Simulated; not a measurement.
# Ge: a two-dimensional strain map, part 2 of 3

The task, for Ge: map the energy over biaxial and axial strain.

DFT PBEsol, scalar-relativistic, plane waves, PAW.

## Step 15: p = -0.040, q = 0.000

The input, input.yaml:

```yaml
crystal:
  lattice:
    - [0.0, 2.7156192, 2.82877]
    - [2.7156192, 0.0, 2.82877]
    - [2.7156192, 2.7156192, 0.0]
  atoms:
    - { symbol: Ge, position: [0.5, 0.5, 0.5] }
    - { symbol: Ge, position: [0.75, 0.75, 0.75] }
basis:
  ecutwfc: 420
kpoints:
  mp_grid: { grid: [14, 14, 14] }
hamiltonian:
  xc: pbesol
scf:
  occupations: { method: gaussian, width: 0.15 }
output:
  forces: true
  stress: true
  eigenvalues: true
```

The run is started by

```console
> dft run input.yaml --threads 1 --pin off --max-ram 2560MiB --backend cpu --events-out ev --progress --plain --runs-dir out
```

Log (excerpt; [...] marks lines left out):

```text
Warning: RAYON_NUM_THREADS=1 ignored (pool sized by the plan → 1); use --threads N
[...]
Pseudopotentials: kind: paw
Pseudopotential: Ge, paw, valence charge 14, recommended cutoff 420 eV (normal), Ge.paw
Functional definition: PBEsol
[...]
Crystal: 2 atoms, lattice volume = 41.722 Å³
Basis set: ecut = 420 eV, 821 PW (Γ), exchange–correlation on 54×54×54 points (8 copies of the dense FFT grid, shifted against one another)
[...]
  atom   2  Ge     0.00000000     0.00000000    -0.00000000
[...]
--- Stress (GPa, compression-positive) ---
        8.720156       0.000000       0.000000
        0.000000       8.720156      -0.000000
        0.000000      -0.000000       5.421116
  P = ⅓ Tr σ = 7.6205 GPa (76.205 kbar)
--- Band table (eV; the first three rows and the last of 244) ---
  k-point 0: bands = ["-15.3799", "-15.3799", "-15.3662", "-15.3361", "-15.3285", "-15.0856", "-15.0669", "-15.0669", "-15.0568", "-15.0461", "-3.8742", "9.3406", "9.6907", "9.6907", "10.3025", "12.0729", "12.0729", "12.2663"]
[...]
```

Run time: 21 s. Hardware: 1 thread of Intel Xeon at 2.50GHz (Skylake/Cascade Lake), shared host; peak memory 0.44 GiB.

## Step 16: p = -0.040, q = 0.080

input.yaml, as its differences from that of step 15:

```diff
@@ -2,4 +2,4 @@
   lattice:
-    - [0.0, 2.7156192, 2.82877]
-    - [2.7156192, 0.0, 2.82877]
+    - [0.0, 2.7156192, 3.0550716]
+    - [2.7156192, 0.0, 3.0550716]
     - [2.7156192, 2.7156192, 0.0]
@@ -20 +20,5 @@
   eigenvalues: true
+  write_density: true
+  write_potential: true
+  elf: true
+  volumetric_format: npy
```

The run is started by

```console
> dft run input.yaml --threads 1 --pin off --max-ram 2560MiB --backend cpu --events-out ev --progress --plain --runs-dir out
```

Log (excerpt; [...] marks lines left out):

```text
[...]
SCF converged after 7 iterations
Free energy (F): -8506.888962 eV
[...]
E sigma→0 (E₀):  -8506.888299 eV
Entropy (-TS):   -0.001327 eV (-0.664 meV/atom)
Fermi energy:    8.610188 eV
[...]
--- Forces (eV/Å), atoms counted from 1 ---
  atom   1  Ge     0.00000000     0.00000000     0.00000000
  atom   2  Ge     0.00000000     0.00000000     0.00000000
[...]
--- Stress (GPa, compression-positive) ---
        4.264895       0.000000       0.000000
        0.000000       4.264895       0.000000
        0.000000       0.000000      -5.377368
  P = ⅓ Tr σ = 1.0508 GPa (10.508 kbar)
--- Band table (eV; the first three rows and the last of 244) ---
  k-point 0: bands = ["-16.3156", "-16.3156", "-16.2889", "-16.2758", "-16.2649", "-16.0943", "-16.0654", "-16.0497", "-16.0497", "-16.0406", "-4.3017", "7.8228", "8.3823", "8.8604", "8.8604", "10.9269", "10.9269", "11.4724"]
[...]
```

It took 29 s on 1 thread of Intel Xeon at 2.50GHz (Skylake/Cascade Lake), shared host; peak memory 0.46 GiB.

The maps below are laid out on this run's own conventional cell (a, b, c = 3.840, 3.840, 6.110 Å).

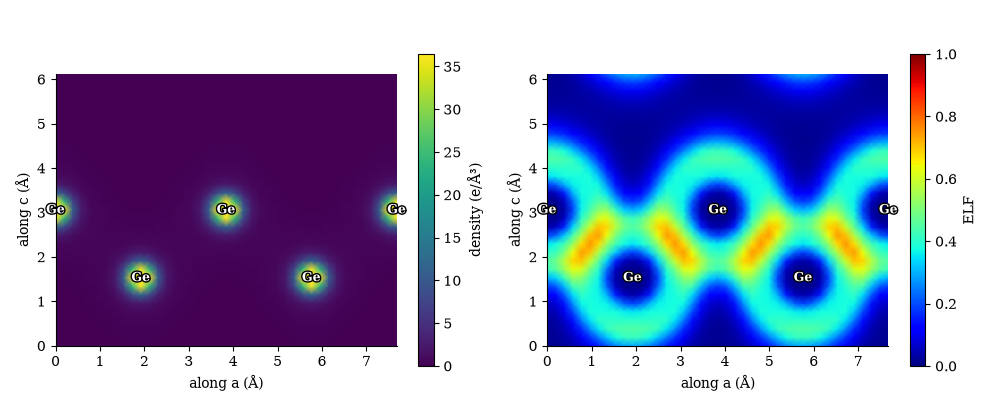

Density (left) and ELF (right) in a lattice plane of the grid's cell (edges 3.84 and 6.11 Å, at 0.000 of the third edge), which holds Ge. Only atoms in the plane are labelled; the density scale stops at 36.46 e/Å³. Both are smooth fields of the valence electrons: close to the nuclei they are not physical.

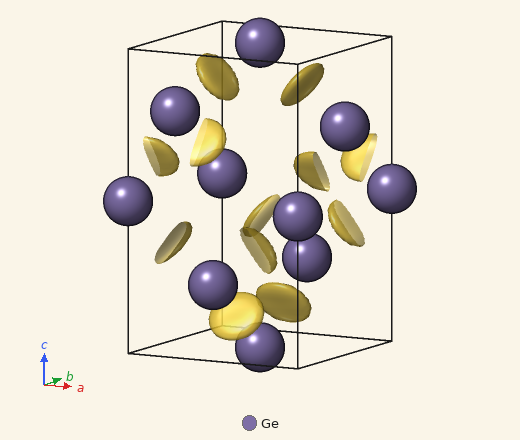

Surface of ELF = 0.69, drawn in one cell.

Outside the cores ELF peaks at 0.75 on the Ge–Ge line, 1.2 Å from Ge.

## Step 17: Point p = 0.000, q = -0.040

The input, input.yaml:

```yaml
crystal:
  lattice:
    - [0.0, 2.82877, 2.7156192]
    - [2.82877, 0.0, 2.7156192]
    - [2.82877, 2.82877, 0.0]
  atoms:
    - { symbol: Ge, position: [0.5, 0.5, 0.5] }
    - { symbol: Ge, position: [0.75, 0.75, 0.75] }
basis:
  ecutwfc: 420
kpoints:
  mp_grid: { grid: [14, 14, 14] }
hamiltonian:
  xc: pbesol
scf:
  occupations: { method: gaussian, width: 0.15 }
output:
  forces: true
  stress: true
  eigenvalues: true
```

The run is started by

```console
> dft run input.yaml --threads 1 --pin off --max-ram 2560MiB --backend cpu --events-out ev --progress --plain --runs-dir out
```

Log (excerpt; [...] marks lines left out):

```text
[...]
SCF converged after 6 iterations
Free energy (F): -8506.958015 eV
[...]
E sigma→0 (E₀):  -8506.957761 eV
Entropy (-TS):   -0.000508 eV (-0.254 meV/atom)
Fermi energy:    9.101870 eV
[...]
--- Forces (eV/Å), atoms counted from 1 ---
  atom   1  Ge    -0.00000000     0.00000000     0.00000000
  atom   2  Ge     0.00000000    -0.00000000     0.00000000
[...]
--- Stress (GPa, compression-positive) ---
        2.902321       0.000000       0.000000
        0.000000       2.902321       0.000000
        0.000000       0.000000       5.627097
  P = ⅓ Tr σ = 3.8106 GPa (38.106 kbar)
--- Band table (eV; the first three rows and the last of 244) ---
  k-point 0: bands = ["-15.8871", "-15.8746", "-15.8746", "-15.8424", "-15.8361", "-15.6115", "-15.6115", "-15.5943", "-15.5932", "-15.5825", "-4.1172", "8.8930", "8.8930", "9.2032", "9.3407", "11.4162", "11.6127", "11.6127"]
[...]
```

It took 20 s on 1 thread of Intel Xeon at 2.50GHz (Skylake/Cascade Lake), shared host; peak memory 0.44 GiB.

## Step 18: At p = 0.000, q = 0.040

input.yaml, as its differences from that of step 17:

```diff
@@ -2,4 +2,4 @@
   lattice:
-    - [0.0, 2.82877, 2.7156192]
-    - [2.82877, 0.0, 2.7156192]
+    - [0.0, 2.82877, 2.9419208]
+    - [2.82877, 0.0, 2.9419208]
     - [2.82877, 2.82877, 0.0]
```

The run is started by

```console
> dft run input.yaml --threads 1 --pin off --max-ram 2560MiB --backend cpu --events-out ev --progress --plain --runs-dir out
```

Log (excerpt; [...] marks lines left out):

```text
[...]
SCF converged after 8 iterations
Free energy (F): -8506.975429 eV
[...]
E sigma→0 (E₀):  -8506.974915 eV
Entropy (-TS):   -0.001027 eV (-0.514 meV/atom)
Fermi energy:    7.939727 eV
[...]
--- Forces (eV/Å), atoms counted from 1 ---
  atom   1  Ge    -0.00000000     0.00000000     0.00000000
  atom   2  Ge     0.00000000     0.00000000     0.00000000
[...]
--- Stress (GPa, compression-positive) ---
       -0.883690       0.000000       0.000000
        0.000000      -0.883690       0.000000
        0.000000       0.000000      -3.712687
  P = ⅓ Tr σ = -1.8267 GPa (-18.267 kbar)
--- Band table (eV; the first three rows and the last of 244) ---
  k-point 0: bands = ["-16.8283", "-16.8283", "-16.8202", "-16.7936", "-16.7910", "-16.6117", "-16.5970", "-16.5968", "-16.5968", "-16.5873", "-4.5669", "7.5524", "7.7285", "8.0365", "8.0365", "10.3884", "10.3884", "10.5734"]
[...]
```

Wall time 27 s (1 thread of Intel Xeon at 2.50GHz (Skylake/Cascade Lake), shared host); peak memory 0.46 GiB.

## Step 19: At p = 0.040, q = -0.080

input.yaml, as its differences from that of step 18:

```diff
@@ -2,5 +2,5 @@
   lattice:
-    - [0.0, 2.82877, 2.9419208]
-    - [2.82877, 0.0, 2.9419208]
-    - [2.82877, 2.82877, 0.0]
+    - [0.0, 2.9419208, 2.6024684]
+    - [2.9419208, 0.0, 2.6024684]
+    - [2.9419208, 2.9419208, 0.0]
   atoms:
```

The run is started by

```console
> dft run input.yaml --threads 1 --pin off --max-ram 2560MiB --backend cpu --events-out ev --progress --plain --runs-dir out
```

Log (excerpt; [...] marks lines left out):

```text
[...]
SCF converged after 7 iterations
Free energy (F): -8506.909592 eV
[...]
E sigma→0 (E₀):  -8506.908540 eV
Entropy (-TS):   -0.002104 eV (-1.052 meV/atom)
Fermi energy:    8.480593 eV
[...]
--- Forces (eV/Å), atoms counted from 1 ---
  atom   1  Ge     0.00000000    -0.00000000     0.00000000
  atom   2  Ge     0.00000000    -0.00000000     0.00000000
[...]
--- Stress (GPa, compression-positive) ---
       -1.288491       0.000000       0.000000
        0.000000      -1.288491       0.000000
        0.000000       0.000000       4.993043
  P = ⅓ Tr σ = 0.8054 GPa (8.054 kbar)
--- Band table (eV; the first three rows and the last of 244) ---
  k-point 0: bands = ["-16.3349", "-16.3014", "-16.3014", "-16.2838", "-16.2687", "-16.0876", "-16.0876", "-16.0771", "-16.0402", "-16.0355", "-4.3013", "8.2346", "8.2346", "8.4208", "9.0680", "10.7238", "11.3176", "11.3176"]
[...]
```

It took 18 s on 1 thread of Intel Xeon at 2.50GHz (Skylake/Cascade Lake), shared host; peak memory 0.45 GiB.

## Step 20: Point p = 0.040, q = 0.000

input.yaml, as its differences from that of step 19:

```diff
@@ -2,4 +2,4 @@
   lattice:
-    - [0.0, 2.9419208, 2.6024684]
-    - [2.9419208, 0.0, 2.6024684]
+    - [0.0, 2.9419208, 2.82877]
+    - [2.9419208, 0.0, 2.82877]
     - [2.9419208, 2.9419208, 0.0]
```

The run is started by

```console
> dft run input.yaml --threads 1 --pin off --max-ram 2560MiB --backend cpu --events-out ev --progress --plain --runs-dir out
```

Log (excerpt; [...] marks lines left out):

```text
Warning: RAYON_NUM_THREADS=1 ignored (pool sized by the plan → 1); use --threads N
[...]
[... 3 set-up lines as earlier in the session ...]
[...]
Crystal: 2 atoms, lattice volume = 48.965 Å³
Basis set: ecut = 420 eV, 925 PW (Γ), exchange–correlation on 60×60×60 points (8 copies of the dense FFT grid, shifted against one another)
[...]
  atom   2  Ge     0.00000000    -0.00000000     0.00000000
[...]
--- Stress (GPa, compression-positive) ---
       -4.690395       0.000000       0.000000
        0.000000      -4.690395       0.000000
        0.000000       0.000000      -2.307882
  P = ⅓ Tr σ = -3.8962 GPa (-38.962 kbar)
--- Band table (eV; the first three rows and the last of 244) ---
  k-point 0: bands = ["-17.2753", "-17.2680", "-17.2680", "-17.2408", "-17.2391", "-17.0728", "-17.0728", "-17.0663", "-17.0582", "-17.0558", "-4.7752", "6.7260", "7.3532", "7.3532", "7.6283", "9.8163", "10.0031", "10.0031"]
[...]
```

It took 18 s on 1 thread of Intel Xeon at 2.50GHz (Skylake/Cascade Lake), shared host; peak memory 0.47 GiB.

## Step 21: Point p = 0.040, q = 0.080

input.yaml, as its differences from that of step 20:

```diff
@@ -2,4 +2,4 @@
   lattice:
-    - [0.0, 2.9419208, 2.82877]
-    - [2.9419208, 0.0, 2.82877]
+    - [0.0, 2.9419208, 3.0550716]
+    - [2.9419208, 0.0, 3.0550716]
     - [2.9419208, 2.9419208, 0.0]
```

The run is started by

```console
> dft run input.yaml --threads 1 --pin off --max-ram 2560MiB --backend cpu --events-out ev --progress --plain --runs-dir out
```

Log (excerpt; [...] marks lines left out):

```text
[...]
SCF converged after 6 iterations
Free energy (F): -8506.807531 eV
[...]
E sigma→0 (E₀):  -8506.806762 eV
Entropy (-TS):   -0.001538 eV (-0.769 meV/atom)
Fermi energy:    6.445307 eV
[...]
--- Forces (eV/Å), atoms counted from 1 ---
  atom   1  Ge    -0.00000000    -0.00000000     0.00000000
  atom   2  Ge     0.00000000    -0.00000000     0.00000000
[...]
--- Stress (GPa, compression-positive) ---
       -6.103040       0.000000       0.000000
        0.000000      -6.103040       0.000000
        0.000000       0.000000      -8.407810
  P = ⅓ Tr σ = -6.8713 GPa (-68.713 kbar)
--- Band table (eV; the first three rows and the last of 244) ---
  k-point 0: bands = ["-18.1105", "-18.1105", "-18.1063", "-18.0839", "-18.0831", "-17.9514", "-17.9452", "-17.9392", "-17.9392", "-17.9360", "-5.1629", "5.1898", "6.3617", "6.6329", "6.6329", "8.9322", "8.9322", "9.1082"]
[...]
```

Run time: 22 s. Hardware: 1 thread of Intel Xeon at 2.50GHz (Skylake/Cascade Lake), shared host; peak memory 0.48 GiB.

## Step 22: Point p = 0.080, q = -0.040

input.yaml, as its differences from that of step 21:

```diff
@@ -2,5 +2,5 @@
   lattice:
-    - [0.0, 2.9419208, 3.0550716]
-    - [2.9419208, 0.0, 3.0550716]
-    - [2.9419208, 2.9419208, 0.0]
+    - [0.0, 3.0550716, 2.7156192]
+    - [3.0550716, 0.0, 2.7156192]
+    - [3.0550716, 3.0550716, 0.0]
   atoms:
@@ -20 +20,5 @@
   eigenvalues: true
+  write_density: true
+  write_potential: true
+  elf: true
+  volumetric_format: npy
```

The run is started by

```console
> dft run input.yaml --threads 1 --pin off --max-ram 2560MiB --backend cpu --events-out ev --progress --plain --runs-dir out
```

Log (excerpt; [...] marks lines left out):

```text
[...]
SCF converged after 7 iterations
Free energy (F): -8506.821967 eV
[...]
E sigma→0 (E₀):  -8506.821063 eV
Entropy (-TS):   -0.001808 eV (-0.904 meV/atom)
Fermi energy:    6.981100 eV
[...]
--- Forces (eV/Å), atoms counted from 1 ---
  atom   1  Ge    -0.00000000    -0.00000000     0.00000000
  atom   2  Ge     0.00000000     0.00000000    -0.00000000
[...]
--- Stress (GPa, compression-positive) ---
       -7.368094       0.000000      -0.000000
        0.000000      -7.368094      -0.000000
       -0.000000      -0.000000      -1.472388
  P = ⅓ Tr σ = -5.4029 GPa (-54.029 kbar)
--- Band table (eV; the first three rows and the last of 244) ---
  k-point 0: bands = ["-17.6651", "-17.6460", "-17.6460", "-17.6260", "-17.6229", "-17.4864", "-17.4864", "-17.4849", "-17.4528", "-17.4449", "-4.9304", "5.9376", "6.7905", "6.7905", "7.5329", "9.1935", "9.7547", "9.7547"]
[...]
```

Run time: 27 s. Hardware: 1 thread of Intel Xeon at 2.50GHz (Skylake/Cascade Lake), shared host; peak memory 0.46 GiB.

The maps below are laid out on this run's own conventional cell (a, b, c = 4.321, 4.321, 5.431 Å).

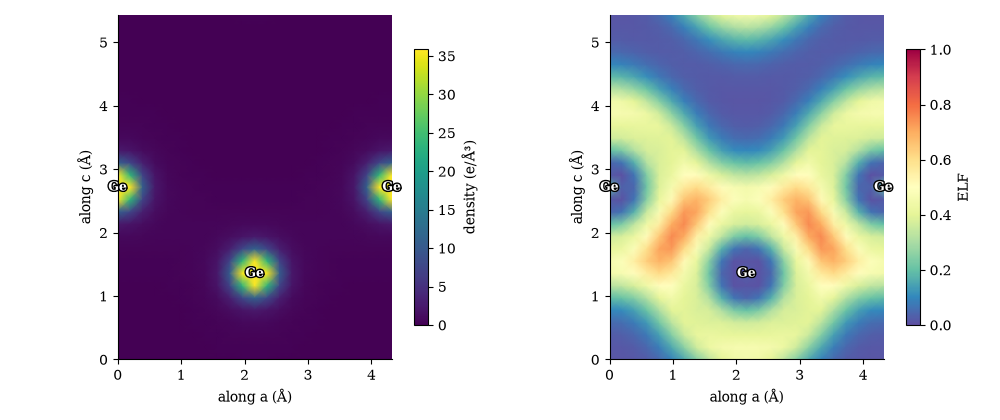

Density (left) and ELF (right) in a lattice plane of the grid's cell (edges 4.32 and 5.43 Å, at 0.000 of the third edge), which holds Ge. Only atoms in the plane are labelled; the density scale stops at 35.85 e/Å³. Both are smooth fields of the valence electrons: close to the nuclei they are not physical.

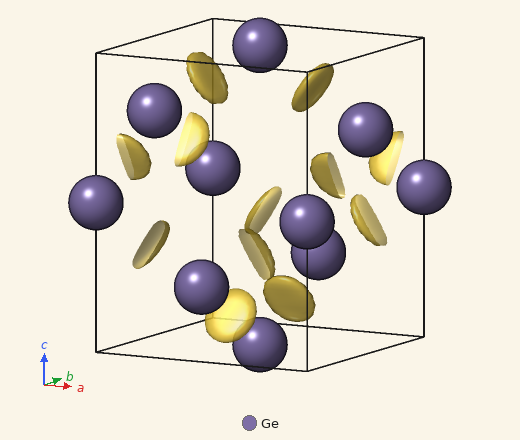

Surface of ELF = 0.70, drawn in one cell.

Maxima of ELF outside the ion cores: 0.76 on the Ge–Ge line, 1.3 Å from Ge.

## Step 23: p = 0.080, q = 0.040

input.yaml, as its differences from that of step 22:

```diff
@@ -2,4 +2,4 @@
   lattice:
-    - [0.0, 3.0550716, 2.7156192]
-    - [3.0550716, 0.0, 2.7156192]
+    - [0.0, 3.0550716, 2.9419208]
+    - [3.0550716, 0.0, 2.9419208]
     - [3.0550716, 3.0550716, 0.0]
@@ -20,5 +20 @@
   eigenvalues: true
-  write_density: true
-  write_potential: true
-  elf: true
-  volumetric_format: npy
```

The run is started by

```console
> dft run input.yaml --threads 1 --pin off --max-ram 2560MiB --backend cpu --events-out ev --progress --plain --runs-dir out
```

Log (excerpt; [...] marks lines left out):

```text
[...]
SCF converged after 7 iterations
Free energy (F): -8506.713891 eV
[...]
E sigma→0 (E₀):  -8506.713008 eV
Entropy (-TS):   -0.001765 eV (-0.883 meV/atom)
Fermi energy:    6.010542 eV
[...]
--- Forces (eV/Å), atoms counted from 1 ---
  atom   1  Ge     0.00000000     0.00000000     0.00000000
  atom   2  Ge     0.00000000     0.00000000     0.00000000
[...]
--- Stress (GPa, compression-positive) ---
       -8.584500       0.000000       0.000000
        0.000000      -8.584500       0.000000
        0.000000       0.000000      -6.585433
  P = ⅓ Tr σ = -7.9181 GPa (-79.181 kbar)
--- Band table (eV; the first three rows and the last of 244) ---
  k-point 0: bands = ["-18.5055", "-18.5019", "-18.5019", "-18.4803", "-18.4791", "-18.3570", "-18.3570", "-18.3567", "-18.3472", "-18.3451", "-5.3431", "4.4792", "6.0448", "6.0448", "6.2887", "8.4310", "8.6074", "8.6074"]
[...]
```

Wall time 22 s (1 thread of Intel Xeon at 2.50GHz (Skylake/Cascade Lake), shared host); peak memory 0.49 GiB.

## Step 24: At p = -0.040, q = -0.040

input.yaml, as its differences from that of step 23:

```diff
@@ -2,5 +2,5 @@
   lattice:
-    - [0.0, 3.0550716, 2.9419208]
-    - [3.0550716, 0.0, 2.9419208]
-    - [3.0550716, 3.0550716, 0.0]
+    - [0.0, 2.7156192, 2.7156192]
+    - [2.7156192, 0.0, 2.7156192]
+    - [2.7156192, 2.7156192, 0.0]
   atoms:
```

The run is started by

```console
> dft run input.yaml --threads 1 --pin off --max-ram 2560MiB --backend cpu --events-out ev --progress --plain --runs-dir out
```

Log (excerpt; [...] marks lines left out):

```text
[...]
SCF converged after 6 iterations
Free energy (F): -8506.804296 eV
[...]
E sigma→0 (E₀):  -8506.804215 eV
Entropy (-TS):   -0.000162 eV (-0.081 meV/atom)
Fermi energy:    10.303589 eV
[...]
--- Forces (eV/Å), atoms counted from 1 ---
  atom   1  Ge    -0.00000000     0.00000000    -0.00000000
  atom   2  Ge    -0.00000000     0.00000000    -0.00000000
[...]
--- Stress (GPa, compression-positive) ---
       12.202322       0.000000      -0.000000
       -0.000000      12.202322       0.000000
        0.000000       0.000000      12.202322
  P = ⅓ Tr σ = 12.2023 GPa (122.023 kbar)
--- Band table (eV; the first three rows and the last of 104) ---
  k-point 0: bands = ["-14.8590", "-14.8590", "-14.8590", "-14.8121", "-14.8121", "-14.5239", "-14.5239", "-14.5239", "-14.4964", "-14.4964", "-3.6244", "10.1768", "10.1768", "10.1768", "11.3202", "12.7399", "12.7399", "12.7399"]
[...]
```

It took 8 s on 1 thread of Intel Xeon at 2.50GHz (Skylake/Cascade Lake), shared host; peak memory 0.37 GiB.

(Part 2 of 3 ends here.)
